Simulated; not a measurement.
# The crystal structure of Se

Se in the cubic space group Fd3̄m, with a = 6.222 Å. The picture shows the structure after relaxing cell and atoms with PBEsol.

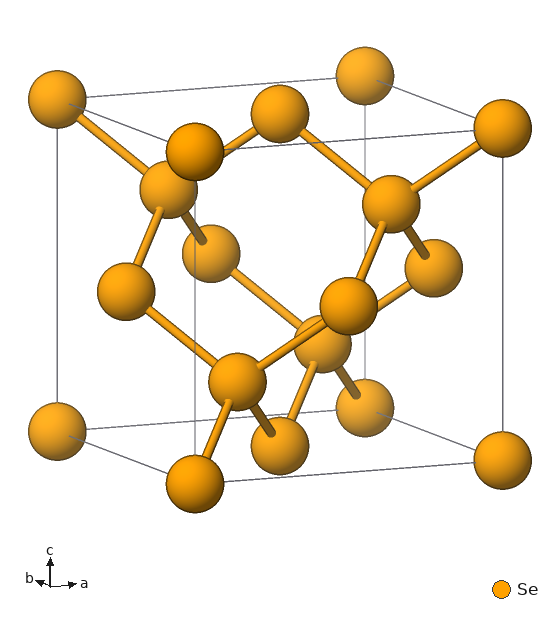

The picture shows more atoms than one cell owns: a corner is shared by eight cells, an edge by four and a face by two. That gives:

```
element        place  drawn  share of each  atoms
     Se  at a corner      8            1/8      1
     Se    on a face      6            1/2      3
     Se       inside      4              1      4
```

So the cell holds 8 Se.

Its volume is 240.93 Å³ and the atoms in it weigh 631.77 u, so the density is 631.77 × 1.6605 / 240.93 = 4.35 g/cm³.

This is not the usual form of Se, which has the space group P3₁21.

The run (cell relaxation, PBEsol, Se, 2 atoms, k-mesh 12×12×12, cutoff 420 eV) took 2.2 s on 4 threads of Intel Xeon Platinum 8488C (Sapphire Rapids), shared host.
